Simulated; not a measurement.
Single-point calculation of IrO

The run: single-point calculation of IrO (R3m, 4 atoms in the cell). Method and program: DFT, PBE, dispersion d4, plane waves, PAW, no spin polarisation.

The structure was made by swapping elements on the sites of another compound; it need not be a known phase.

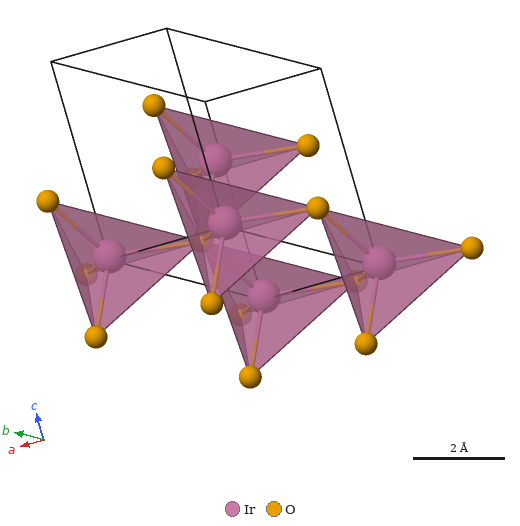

**Figure 1.** The structure (polyhedral view of the reduced cell, seen at an oblique angle; polyhedra are completed across the faces of the cell).

Summary:

| quantity | value |
| --- | --- |
| outcome | converged |
| space group (tolerance 0.01 Å) | R3m (160) |
| electrons treated | 46 |
| free energy | −24999.2989 eV |
| Fermi energy | 15.477 eV |
| gap on the k-point mesh | none (metallic) |
| pressure | −18.16 GPa |
| largest force (length of the vector) | 0.009 eV/Å |
| hardware | 1 thread of Intel Xeon (Sapphire Rapids), 32 GiB of memory available, shared host |
| wall time | 20 s |
| peak memory | 0.55 GiB |

Notes:

Settings chosen away from the usual ones: hamiltonian.dispersion set to d4. Spin–orbit coupling is left out, which matters for Ir. The cell is under a tension of 18.2 GPa at this level, so it is not at its equilibrium volume.

Input file:
```yaml
crystal:
  lattice:
    - [1.7840236539, 1.0300065368, 4.830147006]
    - [-1.7840236539, 1.0300065368, 4.830147006]
    - [0.0, -2.0600130737, 4.830147006]
  atoms:
    - { symbol: Ir, position: [1.0063254183, 1.0063254183, 1.0063254183] }
    - { symbol: Ir, position: [0.5063254183, 0.5063254183, 0.5063254183] }
    - { symbol: O, position: [0.3686742567, 0.3686742567, 0.3686742567] }
    - { symbol: O, position: [0.8686742567, 0.8686742567, 0.8686742567] }
basis:
  ecutwfc: 420
kpoints:
  mp_grid: { grid: [12, 12, 12] }
hamiltonian:
  xc: pbe
  dispersion: d4
scf:
  occupations: { method: gaussian, width: 0.1 }
output:
  forces: true
  eigenvalues: true
  stress: true
```

Command:
```bash
dft run input.yaml --threads 1 --pin off --max-ram 2560MiB --backend cpu --events-out ev --progress --plain --runs-dir out
```

The program's output:
```
basis.fft_grid_basis auto: the FFT boxes are laid along the combinations [[1, 0, -1], [0, 1, -1], [0, 0, 1]] of the cell's own vectors, 3.568, 3.568 and 5.251 Å long. The dense box has 24×24×36 points. Along the cell's own vectors, as sized, it would have 36×36×36, 2.25 times as many. Of the 12 symmetry operations that the crystal satisfies within crystal.symmetry.tolerance (time reversal apart; of a slab, those that keep its plane) the dense box along the cell's own vectors carries 12, and the one as laid loses 8 of those. basis.fft_grid_basis: typed keeps the cell's own vectors: state it where this run's energies or levels are differenced outside the engine with another run's, or held beside a run that keeps those vectors.
Engine: dft, x86_64-unknown-linux-gnu
Pseudopotentials: kind: paw
Pseudopotential: Ir, paw, valence charge 17, recommended cutoff 420 eV (normal), Ir.paw
Pseudopotential: O, paw, valence charge 6, recommended cutoff 420 eV (normal), O.paw
Functional definition: PBE
  parameter kappa = 0.804
  parameter beta = 0.06672455060314922
  exchange = pbe_x(kappa = kappa, mu = beta*pi^2/3)
  correlation = pbe_c(beta = beta)
Crystal: 4 atoms, lattice volume = 53.254 Å³
Basis set: ecut = 420 eV, 1013 PW (Γ), FFT grids on a1−a3, a2−a3, a3, exchange–correlation on 48×48×72 points (8 copies of the dense FFT grid, shifted against one another)
Bands: 28, of which v1, the nominal top of the filled ones, is band 23 counted from 1 (22 counted from 0)
Symmetry: 12 space group operations
Space group: R3m (ITA 160), of the structure as read, at distance tolerance 3.8e-5 Å
k-points: 189 of 1728 (time reversal used)
Non-local potential: Ir, projectors of the file, l = 0: 3, l = 1: 2, l = 2: 2, l = 3: 1
Non-local potential: O, projectors of the file, l = 0: 2, l = 1: 2, l = 2: 1
PAW form: soft (Blöchl's): semilocal exchange-correlation on the pseudo side does not see the compensation charge
PAW one-centre angular grid: Ir, 590 points (default); XC on 64 Gauss nodes
PAW one-centre angular grid: O, 110 points (default); XC on 64 Gauss nodes
Initial density: superposition of atomic densities (neutral atoms: chi_scale 0, normalization atom), corrected by the library's trained network
Initial wavefunctions: pseudopotential atomic-orbital guess
Functional: x = pbe(κ = 0.804, μ = 0.2195149727645171), c = pbe(β = 0.06672455060314922)
SCF iter   1: F=—  HF=-24999.294906 eV  |F-HF|=—  |Δ(HF+E_count)|=         —  Δρ=5.49e-3  dr2=7.30e-3  ethr=1.77e-3  ⟨swp⟩=5.3  Hψ=19415  notcnv=0
preconditioner: auto → Kerker (q_TF=auto, 2.663 Å⁻¹)  [metal: Δε(μ)=0.010 eV  Ē_g=8.582 eV  σ=0.100 eV  W_gap=0.06  n_scr=16 (ndim 8)  ℏωp=27.9 eV  f_vac=0.008  D(μ)=4.72/eV (n_scr^D=54)]
SCF iter   2: F=—  HF=-24999.297624 eV  |F-HF|=—  |Δ(HF+E_count)|=   2.72e-3  Δρ=3.14e-3  dr2=2.69e-3  ethr=1.59e-5  ⟨swp⟩=1.5  Hψ=7771  notcnv=0
SCF iter   3: F=—  HF=-24999.298913 eV  |F-HF|=—  |Δ(HF+E_count)|=   1.29e-3  Δρ=4.60e-4  dr2=8.64e-5  ethr=5.85e-6  ⟨swp⟩=2.0  Hψ=7716  notcnv=0
SCF iter   4: F=—  HF=-24999.298939 eV  |F-HF|=—  |Δ(HF+E_count)|=   2.66e-5  Δρ=1.41e-4  dr2=1.48e-5  ethr=1.88e-7  ⟨swp⟩=2.1  Hψ=7599  notcnv=0
SCF iter   5: F=—  HF=-24999.298944 eV  |F-HF|=—  |Δ(HF+E_count)|=   4.54e-6  Δρ=4.25e-5  dr2=8.77e-7  ethr=3.22e-8  ⟨swp⟩=2.0  Hψ=7711  notcnv=0
SCF iter   6: F=-24999.298945 eV  HF=-24999.298945 eV  |F-HF|=3.45e-8  |Δ(HF+E_count)|=   5.60e-7  Δρ=1.26e-5  dr2=9.22e-8  ethr=2.17e-10  ⟨swp⟩=5.6  Hψ=20434  notcnv=0
WARN: dispersion: an atom stands within reach of a switch of its C6 between two reference coordination numbers of its element: through that C6 alone, e_disp changes by 0.025 eV or more while the distances to its neighbours run over a stretch of 0.05 Å that contains this geometry (sites counted from 0 in the run's list of atoms or, in a supercell that it derives, in that cell's: here a list of 4) — site 0 (Ir): coordination number 4.183 (about 3.67 to 4.69 with every neighbour 0.05 Å farther or nearer), switch near 4.225 between the references 3.788 (weight 0.61) and 4.661 (weight 0.39), e_disp changing by some 0.10 eV; site 1 (Ir): coordination number 4.183 (about 3.67 to 4.69 with every neighbour 0.05 Å farther or nearer), switch near 4.225 between the references 3.788 (weight 0.61) and 4.661 (weight 0.39), e_disp changing by some 0.10 eV; some 0.19 eV in sum. This is how the published method behaves, and the energy and the forces stay consistent. Where you compare this geometry's total energy with another's, compare their components.e_disp too, and, where the geometries are yours to choose, keep both on one side of the switch, which a site's coordination number tells: a relaxation that ends in reach of it can search the other side under relax.adjacent_minimum: search, except where no move that the cell, the constraints and the symmetry allow carries the atom there
SCF 1 converged in 6 iterations: F = -24999.298945 eV  dr2 = 9.22e-8
  greatest PAW one-centre occupation: 1.000 electrons in one spin orbital (limit 2), on the Ir atom at site 1 (counted from 0), in its partial waves of l = 0
SCF converged after 6 iterations
Free energy (F): -24999.298945 eV
Harris-Foulkes:  -24999.298945 eV  (|F-HF|=3.45e-8)
Internal energy: -24999.275403 eV  (E = F + TS)
E sigma→0 (E₀):  -24999.287174 eV
Entropy (-TS):   -0.023542 eV (-5.885 meV/atom)
Fermi energy:    15.477182 eV
--- Per-component energies (eV) ---
  E_band       = -447.302358
  E_kinetic    = 1593.022301
  E_local      = -3758.384194  (includes V_loc(G=0)·N_el)
  E_nonlocal   = 244.567995
  E_hartree    = 1394.178484
  E_xc         = -677.184116
  E_vxc        = -779.969664  (∫ρ·V_xc dr)
  E_paw        = -18762.687654  (= ΣΔE_a)
  E_vpaw       = -534.900669  (= ΣTr[D̂ρ^β])
  E_aug_tail   = 0.004805  (compensation charges beyond the density's cutoff)
  E_ewald      = -5031.347906
  E_disp       = -1.445119  (pairwise vdW)
  E_smearing   = -0.023542  (= −TS)
  E_closure    = -0.000000  (closes the sum)
  Σ components = -24999.298945   (vs F -24999.298945, Δ=0.00e0)
--- Forces (eV/Å), atoms counted from 1 ---
  atom   1  Ir    -0.00000000    -0.00000000     0.00846531
  atom   2  Ir    -0.00000000    -0.00000000     0.00846531
  atom   3  O     -0.00000000     0.00000000    -0.00852436
  atom   4  O     -0.00000000     0.00000000    -0.00852436
  max |Σ_I F_I| component: 1.18e-4 eV/Å
--- Stress (GPa, compression-positive) ---
      -16.013778      -0.000000       0.000000
       -0.000000     -16.013778       0.000000
        0.000000       0.000000     -22.463927
  P = ⅓ Tr σ = -18.1638 GPa (-181.638 kbar)
--- Band table (eV; the first three rows and the last of 189) ---
  k-point 0: bands = ["-77.0169", "-77.0100", "-34.1212", "-33.9848", "-33.8857", "-33.8857", "-33.8504", "-33.8504", "-5.7736", "-5.2059", "7.5111", "7.5111", "7.8605", "7.8605", "8.2236", "8.2347", "13.0545", "13.3325", "13.3325", "13.4988", "14.1275", "14.1275", "16.2515", "16.2515", "16.9120", "17.1320", "17.1320", "19.1502"]
  k-point 1: bands = ["-77.0167", "-77.0101", "-34.1188", "-33.9870", "-33.8874", "-33.8857", "-33.8534", "-33.8516", "-5.7428", "-5.1957", "7.4494", "7.5608", "7.8313", "7.9168", "8.2370", "8.2426", "13.1740", "13.3489", "13.4062", "13.4353", "14.0309", "14.2276", "16.0446", "16.2598", "16.6999", "17.0344", "17.2112", "19.4195"]
  k-point 2: bands = ["-77.0162", "-77.0103", "-34.1115", "-33.9934", "-33.8919", "-33.8855", "-33.8616", "-33.8549", "-5.6573", "-5.1698", "7.3200", "7.7034", "7.7516", "8.0729", "8.2728", "8.2854", "13.0837", "13.2057", "13.3975", "13.7953", "14.0252", "14.5005", "15.6113", "16.1856", "16.2438", "16.7546", "17.3458", "20.0910"]
  k-point 188: bands = ["-77.0134", "-77.0134", "-34.0536", "-34.0536", "-33.8681", "-33.8681", "-33.8681", "-33.8681", "-5.4563", "-5.4563", "7.5985", "7.5985", "7.7946", "7.7946", "7.7946", "7.7946", "13.1572", "13.1572", "13.1572", "13.1572", "14.7472", "14.7472", "17.1376", "17.1376", "17.1376", "17.1376", "17.1929", "17.1929"]
```

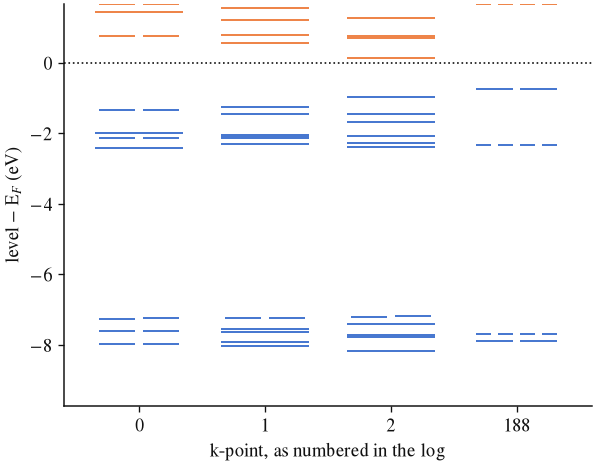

**Figure 2.** Kohn–Sham levels near the Fermi level (dotted) at the few k-points that the log prints; levels within 0.02 eV of each other stand side by side. The system is metallic on the full mesh.
